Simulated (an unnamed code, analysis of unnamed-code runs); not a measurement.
## V_H (site 1) in BeH2 (Ibam): charge-transition levels and formation energies

Charge states of V_H (site 1) in BeH2 (Ibam), set against the band edges. Model: a cell of 36 host atoms with 1 H taken out.

Calculated with the unnamed code; place-levels on PBEsol runs: charge-transition levels and formation energies with image-charge correction and potential alignment at the atomic sites.

### 1. Set-up

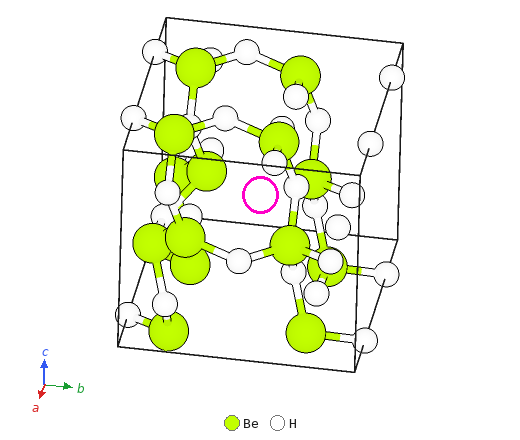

The starting structure, seen slightly off an axis (beryllium green, hydrogen white). A ring marks the centre wherever it is empty. Bonds to atoms that aren't drawn are left out. Some periodic images of atoms are drawn too.

The cell holds 35 atoms: 12 Be and 23 H. Its edges and angles: a = 7.987 Å, b = 6.113 Å, c = 6.113 Å, α = 76.1°, β = 70.9°, γ = 70.9°. It derives from BeH2 (space group Ibam). Nearest the centre at fractional (0.415, 0.064, 0.756): Be3 at 1.43 Å, Be1 at 1.44 Å, H8 at 2.13 Å, H10 at 2.32 Å, H30 at 2.33 Å, H12 at 2.38 Å, H17 at 2.41 Å, H15 at 2.48 Å.

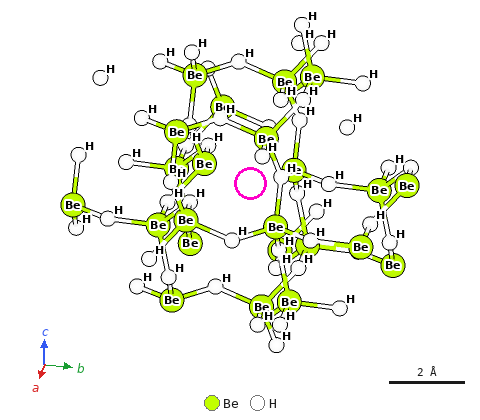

The atoms within 5 Å of the centre. A ring marks the centre wherever it is empty. Bonds to atoms that aren't drawn are left out.

As a file:

```xyz
35
Lattice="7.9867 0.0000 0.0000 1.9967 -4.3787 3.7689 1.9967 -4.3787 -3.7689" Properties=species:S:1:pos:R:3 pbc="T T T"
Be    3.9933   -4.3787   -1.8844
Be    3.9933   -4.3787    1.8844
Be    6.4641   -7.2853    0.0000
Be    3.5192   -2.9066    0.0000
Be    4.4674   -5.8507    0.0000
Be    1.5226   -1.4721    0.0000
H     4.9543   -5.1629    1.1608
H     4.9543   -5.1629   -1.1608
H     3.0324   -5.1629    2.6081
H     4.9543   -3.5945    2.6081
H     4.9562   -2.8000    0.0000
H     5.0272   -7.1787    0.0000
H     3.0305   -5.9574    0.0000
H     2.9595   -1.5787    0.0000
H     3.0324   -5.1629   -2.6081
H     3.0324   -3.5945    1.1608
H     3.0324   -3.5945   -1.1608
Be    7.9867   -4.3787   -1.8844
Be    7.9867   -4.3787    1.8844
Be   10.4574   -7.2853    0.0000
Be    7.5125   -2.9066    0.0000
Be    8.4608   -5.8507    0.0000
Be    5.5159   -1.4721    0.0000
H     8.9476   -5.1629    1.1608
H     8.9476   -5.1629   -1.1608
H     7.0257   -5.1629    2.6081
H     8.9476   -3.5945    2.6081
H     8.9495   -2.8000    0.0000
H     9.0205   -7.1787    0.0000
H     7.0238   -5.9574    0.0000
H     6.9528   -1.5787    0.0000
H     7.0257   -5.1629   -2.6081
H     8.9476   -3.5945   -2.6081
H     7.0257   -3.5945    1.1608
H     7.0257   -3.5945   -1.1608
```

Known beforehand: the electronic dielectric constant, (3.63, 3.74, 3.59), and the static one, (4.37, 5.16, 5.26), from a response run on this crystal (DFPT, PBEsol) at that run's own cell.

The cell's shortest repeat is 6.1 Å.

### 2. What was run first

A transition level is the Fermi level at which two charge states cost the same, so each charge needs its own total energy, at its own relaxed structure.

Each atom starts 0.03 Å or so off its site in a random direction. Forces are taken at the zone centre alone. The cell holds 1 electron fewer than the neutral one, with a uniform background that keeps it neutral on the whole.

The sampling was tested on the host first: at the k-points planned (1x1x1 Gamma-centred) its energy lies -0.040 eV an atom from the dense-mesh value, a large miss, so this sampling is coarse for the host.

One state's input; the others differ in charge, spin, start and seed, and in occupations where the table says so.

Input file qp1.relax_smeared/input.yaml:

```yaml
crystal:
  lattice:
    - [3.99332615, 0.0, 0.0]
    - [1.99666308, -4.37867977, 3.76888608]
    - [1.99666308, -4.37867977, -3.76888608]
  atoms:
    - { symbol: Be, position: [0.5, 0.25, 0.75] }
    - { symbol: Be, position: [0.5, 0.75, 0.25] }
    - { symbol: Be, position: [0.78681877, 0.8319065, 0.8319065] }
    - { symbol: Be, position: [0.54936823, 0.3319065, 0.3319065] }
    - { symbol: Be, position: [0.45063177, 0.6680935, 0.6680935] }
    - { symbol: Be, position: [0.21318123, 0.1680935, 0.1680935] }
    - { symbol: H, position: [0.65108562, 0.74354603, 0.43555533] }
    - { symbol: H, position: [0.65108562, 0.43555533, 0.74354603] }
    - { symbol: H, position: [0.16981302, 0.93555533, 0.24354603] }
    - { symbol: H, position: [0.83018698, 0.75645397, 0.06444467] }
    - { symbol: H, position: [0.92138069, 0.31972914, 0.31972914] }
    - { symbol: H, position: [0.43916103, 0.81972914, 0.81972914] }
    - { symbol: H, position: [0.07861931, 0.68027086, 0.68027086] }
    - { symbol: H, position: [0.56083897, 0.18027086, 0.18027086] }
    - { symbol: H, position: [0.16981302, 0.24354603, 0.93555533] }
    - { symbol: H, position: [0.83018698, 0.06444467, 0.75645397] }
    - { symbol: H, position: [0.34891438, 0.56444467, 0.25645397] }
    - { symbol: H, position: [0.34891438, 0.25645397, 0.56444467] }
  supercell: [2, 1, 1]
  defects: [{ vacancy: 15 }]
total_charge: 1
basis:
  ecutwfc: 420
  xc_grid: 2
hamiltonian:
  xc: pbesol
kpoints:
  mp_grid: { grid: [1, 1, 1] }
scf:
  occupations: { method: fermi_dirac, width: 0.01 }
  max_iter: 100
output:
  forces: true
  charged_corrections: { epsilon: [3.63, 3.74, 3.59], static_epsilon: [4.37, 5.16, 5.26] }
relax:
  f_tol: 0.01
  max_steps: 80
  random_displacement: { amplitude: 0.03, seed: 7 }
checkpoint:
  write: "../qp1.relax_smeared.run"
  compress: false
  write_wavefunctions: true
  write_every: 100000
```

On the command line:

```
$ dft run input.yaml --threads 4 --pin off --max-ram 7536MiB --backend cpu --events-out ev --progress --plain --runs-dir out
```

The relaxed structure is kept and the sampling changed to a 2×2×2 shifted mesh.

The run of this state that the levels use, under PBEsol:

Input file qp1.point/input.yaml:

```yaml
crystal:
  checkpoint: "../qp1.relax_smeared.run"
  host: checkpoint
total_charge: 1
basis:
  ecutwfc: 420
  xc_grid: 2
hamiltonian:
  xc: pbesol
kpoints:
  mp_grid: { grid: [2, 2, 2], shift: [0.5, 0.5, 0.5] }
scf:
  occupations: { method: fermi_dirac, width: 0.01 }
  max_iter: 100
output:
  forces: true
  eigenvalues: true
  charged_corrections:
    epsilon: [3.63, 3.74, 3.59]
    static_epsilon: [4.37, 5.16, 5.26]
    defect_position: [0.415093, 0.064445, 0.756454]
  eigenstates: { localisation: true }
  populations: true
  band_densities: [{ bands: [v1, v1] }, { bands: [c1, c1] }]
  write_density: true
  write_potential: true
  volumetric_format: npy
  elf: true
checkpoint:
  read: "../qp1.relax_smeared.run"
  write: "../qp1.point.run"
  compress: false
  write_wavefunctions: false
  write_every: 100000
```

Relaxations under PBEsol at the zone centre alone; times on 4 threads of Intel Xeon Platinum 8488C (Sapphire Rapids), shared host:

| charge | moment (μB) | occupations | outcome | steps | largest displacement against the far atoms (Å) | time |
| --- | --- | --- | --- | --- | --- | --- |
| +1 | 0 | fermi-dirac | converged | 22 | 0.95 | 10 s |
| 0 | 1 | fermi-dirac | converged | 13 | 0.57 | 11 s |

Single points under PBEsol at a 2×2×2 shifted mesh; times on 4 threads of Intel Xeon Platinum 8488C (Sapphire Rapids), shared host:

| charge | moment (μB) | occupations | outcome | time |
| --- | --- | --- | --- | --- |
| +1 | 0 | fermi-dirac | converged | 1.9 s |
| 0 | 1 | fermi-dirac | converged | 6 s |

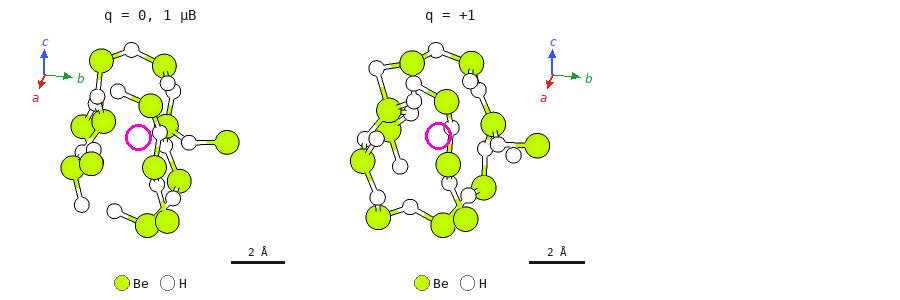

The structures near the centre after relaxation with PBEsol, by charge. A ring marks the centre wherever it is empty. Bonds to atoms that aren't drawn are left out.

Distances (Å) from the ideal centre to the nearest atoms after relaxation with PBEsol:

| charge | moment (μB) | 1. | 2. | 3. | 4. | 5. | 6. |
| --- | --- | --- | --- | --- | --- | --- | --- |
| 0 | 1 | Be 1.45 | Be 1.54 | H 1.94 | H 2.22 | H 2.27 | H 2.42 |
| +1 | 0 | H 1.64 | Be 2.13 | H 2.18 | H 2.21 | H 2.30 | Be 2.35 |

### 3. Levels against the band edges, PBEsol

A charged cell interacts with its images and the background, and its potential has another zero than the host's. place-levels removes the first by a point-charge model, screened by the static dielectric constant since the ions have relaxed around the charge, and the second by comparing potentials at atoms far from the defect.

The host is a run of the defect-free crystal in the same cutoffs, grids and k-points, so that basis and sampling errors cancel in part in the differences. The host is run in a cell of 18 atoms on a matching mesh. Its band edges are searched through the zone by a band path, so the gap is smaller than, or equal to, that on the mesh. Chemical potentials are energies per atom of H (H2 molecule), run with the same functional and cutoff.

Input file levels.point.yaml:

```yaml
host:
  run: host.point.run
states: [qp1.point.run, q0_M1.point.run]
geometry_from:
  qp1.point.run: qp1.relax_smeared.run
  q0_M1.point.run: q0_M1.relax_smeared.run
  host.point.run: host.relax.run
chemical_potentials:
  H:
    energy: -15.609288
    dataset: "<sha256 of the dataset>"
epsilon: [3.63, 3.74, 3.59]
static_epsilon: [4.37, 5.16, 5.26]
vertical:
  - { from: qp1.point.run, to: qp1.point_neutral.run }
```

On the command line:

```
$ dft place-levels levels.point.yaml -- --threads 4 --pin off --max-ram 7536MiB
```

Numbers of over 12 decimals in the logs are rounded to 6 here.

The program printed:

```text
[... repeated set-up lines and file paths are left out, and long positions are rounded to six places ...]
(+1/0) 2.957 eV above the valence edge, 1.899 eV under the conduction edge
formation energy of charge +1: -1.068 eV with the Fermi level at the valence edge
formation energy of charge 0: +1.890 eV with the Fermi level at the valence edge
vertical +1 to 0: no energy, since no alignment is typed
  the change from vertical[0].from (qp1.point.run) to vertical[0].to (qp1.point_neutral.run): by its potential at epsilon [3.63, 3.74, 3.59] it stands at 0.285 0.718 0.753, with an rms radius of about 2.6 Å (1.2 1.6 1.6 Å across the planes of the cell's [...]
  edges by pbesol, gap 4.857 eV; the host is sampled to repeats of 15.08 Å
  the defect's cells are sampled to repeats of 15.08 Å, like sampling
  charge +1: -1445.6041 eV with its correction of +0.365 eV, at epsilon [4.37, 5.16, 5.26], aligned at sites: -0.2724 eV, mean over 8 atomic sites at or beyond 3.06 Å from the defect at [0.4151, 0.0644, 0.7565], with +0.000000 for the charge's moments and [...]
  charge 0: +0.000 eV for its dipole among its images, +0.003 omitted
  of states[0] (qp1.point.run): it parts from the run at its places by a charge that spreads by about 1.6 Å along one vector (1 Å or more is wide), by its potential at epsilon [3.63, 3.74, 3.59], taken for that of held ions (one typed too small widens it), [...]
  of vertical[0].from (qp1.point.run): it parts from the run at its places by a charge that spreads by about 1.6 Å along one vector (1 Å or more is wide), by its potential at epsilon [3.63, 3.74, 3.59], taken for that of held ions (one typed too small widens [...]
  of vertical[0].to (qp1.point_neutral.run): its moments are held at its close (magnetization.spin_locking), by a field of 0.046 eV a Bohr magneton, and its energy and levels are of the state that this holds: a run that lets them go can end lower
```

It took 0.16 s on 4 threads of Intel Xeon Platinum 8488C (Sapphire Rapids), shared host.

Levels between the charges placed, in eV above the valence top:

|  | gap (eV) | (+1/0) |
| --- | --- | --- |
| PBEsol | 4.86 | 2.96 |

Corrections by state:

| charge | moment (μB) | image terms and alignment (eV) | band filling (eV) | ε used | over the lowest of its charge, as the program ranks them, band filling apart (eV) |
| --- | --- | --- | --- | --- | --- |
| +1 | 0.0 | 0.365 | - | principal values (4.37, 5.16, 5.26) | 0.000 |
| 0 | 1.0 | 0.000 | - | - | 0.000 |

The charged structures listed were also run neutral, and place-levels reads from each pair, by the potential or the spins, how wide the charge is by which they differ; that can be the carrier of either run.

| charge | rms radius (Å) | spread where it is widest against the cell (Å) | wide from (Å) | reading |
| --- | --- | --- | --- | --- |
| +1 | 2.6 | 1.63 | 0.99 | wide |

The neutral runs of these pairs need not share the spin of the lowest neutral state, and very wide values only mean spread over the cell.

From the program's caveats on the states, each cut to its opening words:

- charge +1: it parts from the run at its places by a charge that spreads by about 1.6 Å along one vector (1 Å or more is wide), by its potential at epsilon [3.63, 3.74, [...]
- charge +1: its alignment with the host at atomic sites is doubtful: a part of the defect, H at [0.2635, 0.6116, 0.1438], stands 3.45 Å off the defect's place or the [...]
- charge +1: its alignment with the host at atomic sites is doubtful: the mean over the far sites moves by +0.0805 eV from their farther parts to their nearer, more than [...]
- charge +1: its alignment with the host at atomic sites is doubtful: the bonds of the host's hydrogens, which are not read, differ in the charged cell from the host's by [...]
- charge +1: the host's ions (past the first shell or, of a walk that freed a part, those that it held) aren't shown at rest: they stand up to 0.621 Å off their sites, 0.85 [...]

The host's formation energy from the elements is -0.060 eV per atom; it sets how far the chemical potentials can move.

Limit set by the element alone; other compounds of these elements are not counted. Chemical potentials from the elements' reference states: Be 0.00 eV, H -0.09 eV. Formation energies (Be-rich), with the Fermi level at the valence top and at the conduction bottom (gap 4.86 eV):

| charge | at valence top (eV) | at conduction bottom (eV) | correction included (eV) |
| --- | --- | --- | --- |
| +1 | -1.16 | 3.70 | 0.36 |
| 0 | 1.80 | 1.80 | 0.00 |

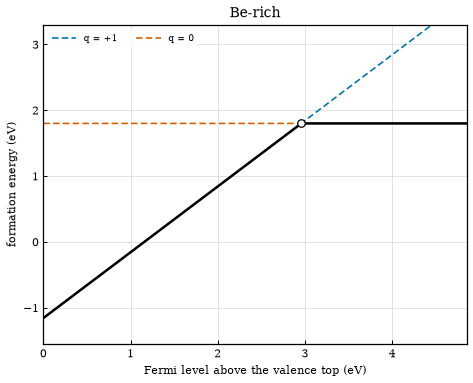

Formation energy against Fermi level; the thick line follows the lowest charge state and circles mark the transition levels.

Limit set by the element alone; other compounds of these elements are not counted. Chemical potentials from the elements' reference states: H 0.00 eV, Be -0.18 eV. Formation energies (H-rich), with the Fermi level at the valence top and at the conduction bottom (gap 4.86 eV):

| charge | at valence top (eV) | at conduction bottom (eV) | correction included (eV) |
| --- | --- | --- | --- |
| +1 | -1.07 | 3.79 | 0.36 |
| 0 | 1.89 | 1.89 | 0.00 |

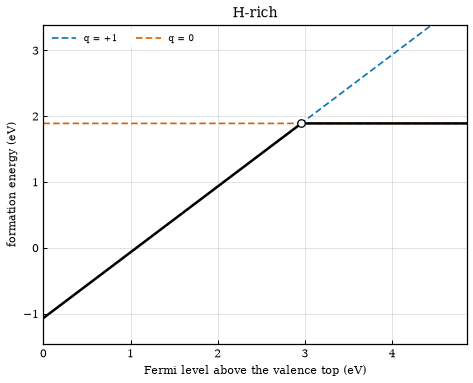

Formation energy against Fermi level; the thick line follows the lowest charge state and circles mark the transition levels.

Charge transition levels, in eV, zero at the valence-band top of the host:

|  | conduction bottom | valence top |
| --- | --- | --- |
| V_H1 | 4.86 | 0.00 |

|  | level | energy (eV) |
| --- | --- | --- |
| V_H1 | (+1/0) | 2.96 |

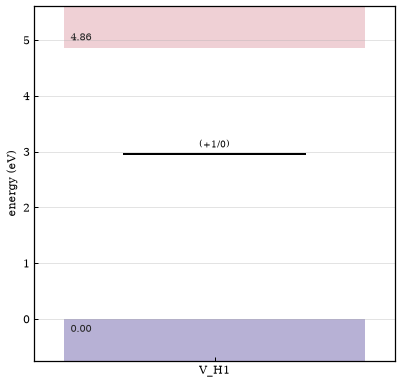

Charge transition levels. Shaded: valence and conduction bands.

### 4. Effect of the sampling

The relaxations' own energies give the levels at their sampling, for comparison.

Input file levels.relax_mesh.yaml:

```yaml
host:
  run: host.relax.run
states: [qp1.relax_smeared.run, q0_M1.relax_smeared.run]
chemical_potentials:
  H:
    energy: -15.609288
    dataset: "<sha256 of the dataset>"
```

On the command line:

```
$ dft place-levels levels.relax_mesh.yaml -- --threads 4 --pin off --max-ram 7536MiB
```

The program printed:

```text
(+1/0) 3.053 eV above the valence edge, 1.830 eV under the conduction edge
formation energy of charge +1: -1.185 eV with the Fermi level at the valence edge
formation energy of charge 0: +1.868 eV with the Fermi level at the valence edge
  edges by pbesol, gap 4.883 eV; the host is sampled to repeats of 6.11 Å
[... the lines on each state left out ...]
```

The job ended after 0.06 s (4 threads).

Levels between neighbouring charges, in eV above the valence top:

|  | gap (eV) | (+1/0) |
| --- | --- | --- |
| the zone centre alone | 4.88 | 3.05 |
| a 2×2×2 shifted mesh | 4.86 | 2.96 |

Going from the zone centre alone to a 2×2×2 shifted mesh moves the levels that carry no band-filling term by up to 0.10 eV and formation energies against the elements by up to 0.12 eV.

### 5. Results

- gap of the host: 4.86 eV (PBEsol)
- level (plus 1/0): 2.96 eV above the valence top
- lowest of the charges placed, just above the valence top (0.02 eV): +1
- lowest of the charges placed, just below the conduction bottom (0.02 eV): 0
- lowest formation energy at mid-gap of the charges run, Be-rich: 1.27 eV
- lowest formation energy at mid-gap of the charges run, H-rich: 1.36 eV

What this shows: Of the charges placed (0 and +1), the lowest changes at 2.96 eV (+1/0) above the valence top, in a gap of 4.86 eV. Charges above +1 and below 0 were not placed, so these runs say nothing of levels that involve them. States placed: +1 at 0 μB; 0 at 1 μB. Other spin states or structures, where not listed, weren't placed. Going from the zone centre alone to a 2×2×2 shifted mesh moves the levels that carry no band-filling term by up to 0.10 eV and formation energies against the elements by up to 0.12 eV. The program doubts the alignment of potentials for at least one state, a sign that the cell is small. What this leaves open: the images are only 6.1 Å apart; PBEsol makes the gap too small and tends to spread out bound carriers; force components of up to 0.47 eV/Å remain in a run at the final settings.

[Logs are printed without paths, hosts, clocks, repeated set-up lines and the standing remarks that a program may print on its own settings, such as how far it seeks lower states.]

[Hosts, paths, dates, database ids (printed as entryN), source tags and the programs' standing remarks are cut or masked in the printed files.]

[Where a table of states has a column of steps, it counts the stored structures, which are thinned; the runs took as many ionic steps or more.]

[A defect's name tells the site on which it was built; relaxed atoms can leave that site.]

[For some hosts the program warned that the k-mesh of the response run may be too coarse for force constants and the static dielectric constant; such warnings are not shown here.]
